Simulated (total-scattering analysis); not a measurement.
# Glassy 74SiO₂–26MgO (mol %): structure factor

Glassy 74SiO₂–26MgO (mol %) at 300 K, in a periodic box of 600 atoms; classical molecular dynamics, Morse and Coulomb pair potential with partial charges (Pedone, Malavasi, Menziani, Cormack and Segre, J. Phys. Chem. B 110, 11780 (2006)). The density is 3.64 g/cm³, the mean pressure 25.0 GPa. All curves are averages over 8.4 ps. How it was made: 600 atoms placed at random at 2.35 g/cm³, melted at 4000 K for 8 ps, cooled at 100 K/ps. So fast a quench leaves no time for crystals.

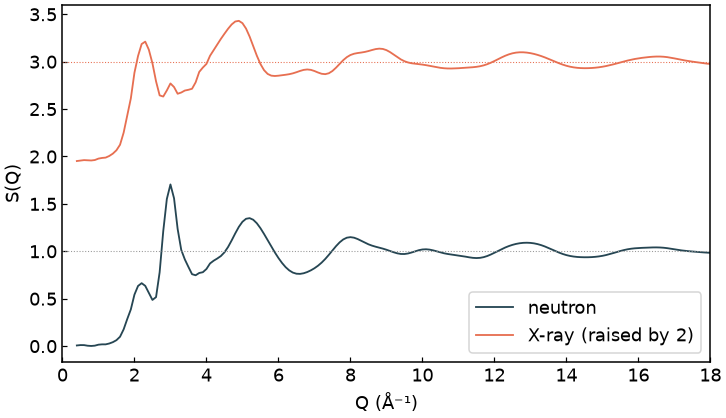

The X-ray curve is highest at Q = 4.88 Å⁻¹ (S ≈ 1.4), the neutron curve at 3.01 Å⁻¹ (S ≈ 1.7). The two differ because they weigh the pairs of atoms differently: Si–Si counts for 14 % with X-rays (at Q = 0, by the numbers of electrons) and 4 % with neutrons, O–O for 26 % and 48 %. The first clear peak of the X-ray curve, at 2.27 Å⁻¹, stands for a repeat length of 2π/Q = 2.77 Å.

| pair | share for X-rays at Q = 0 (%) | share for neutrons (%) |
| --- | --- | --- |
| O–O | 25.8 | 48.0 |
| Si–O | 38.4 | 29.2 |
| Si–Si | 14.3 | 4.4 |
| Mg–O | 11.6 | 13.3 |
| Mg–Si | 8.6 | 4.0 |
| Mg–Mg | 1.3 | 0.9 |

Values given without a source come from calculations.

The run (LAMMPS, dynamics of 30121 steps in all, Mg19Si54O127, 600 atoms) took 89 s on 1 thread of Intel Xeon Platinum 8488C (Sapphire Rapids), shared host.
